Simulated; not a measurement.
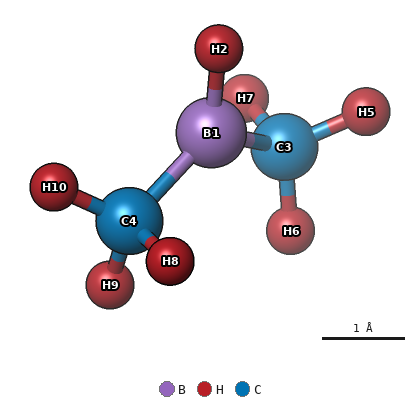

The input geometry (ball-and-stick view, seen at a tilt; atoms are numbered from 1 in the order of the input). Bond lengths as drawn: B–C 1.56 Å, B–H 1.20 Å and C–H 1.09 to 1.10 Å.

# C₂H₇B: single-point calculation

C₂H₇B, computed with RKS PBE-D4/def2-TZVPP.

The geometry comes from this level: PBE0-D4/def2-TZVP.

**Input**
```yaml
crystal:
  periodic: [false, false, false]
  atoms:
    - {symbol: B, position_ang: [-0.884248, 0.779471, 0.370818]}
    - {symbol: H, position_ang: [-1.646947, 1.180168, -0.470808]}
    - {symbol: C, position_ang: [0.361710, 1.650064, 0.710727]}
    - {symbol: C, position_ang: [-1.197266, -0.580712, 1.062053]}
    - {symbol: H, position_ang: [0.165272, 2.725104, 0.688577]}
    - {symbol: H, position_ang: [0.872490, 1.384905, 1.639321]}
    - {symbol: H, position_ang: [1.077241, 1.473528, -0.108602]}
    - {symbol: H, position_ang: [-1.986774, -0.361504, 1.799119]}
    - {symbol: H, position_ang: [-0.363907, -1.022118, 1.613601]}
    - {symbol: H, position_ang: [-1.634435, -1.324501, 0.390950]}
basis:
  gaussian: {orbitals: def2-TZVPP}
hamiltonian: {xc: pbe, dispersion: d4}
```

Run on 8 threads of Intel Xeon @ 2.50GHz, 180 GiB of memory available, shared host.

Launch command:
```bash
dft run in.yaml --threads 8 --pin off --events-out ev --progress --plain --max-ram 19148MiB
```

**What the program printed**
```
Functional definition: PBE
  name "PBE"
  cite "Perdew, Burke & Ernzerhof, Phys. Rev. Lett. 77, 3865 (1996) doi:10.1103/PhysRevLett.77.3865"
  parent pbe
  parameter kappa = 0.804
  parameter beta = 0.06672455060314922
  exchange = pbe_x(kappa = kappa, mu = beta*pi^2/3)
  correlation = pbe_c(beta = beta)
942 factors; their error is unknown
mean field evaluation 1: about -2846.3152 eV, gradient 8.0e1 eV
mean field evaluation 2: about -2828.2237 eV, gradient 1.1e2 eV
mean field evaluation 4: about -2860.9669 eV, gradient 5.1e0 eV
mean field evaluation 8: about -2861.0434 eV, gradient 3.4e-2 eV
mean field evaluation 16: about -2861.0200 eV, gradient 7.5e-5 eV
mean field -2861.01997335 eV, -105.1405447518 hartree, gradient 7.5e-5 eV, S^2 0.000000; 0 other end points of the search recorded, 0 dependent functions left out
reference -2861.02001538 eV, -105.1405462961 hartree; 12, 12 occupied and 179, 179 virtual orbitals, 942 factors
Total energy: -2861.14198132 eV, -105.1450284618 hartree
```

**Key numbers**

| quantity | value |
| --- | --- |
| outcome | converged |
| total energy | −2861.1420 eV |
| mean-field energy | −2861.0200 eV |
| dispersion energy | −0.1220 eV |
| SCF solution under orbital rotations | stable |
| wall time | 1.3 s (CPU time 6.2 s) |
| peak memory | 0.55 GiB |
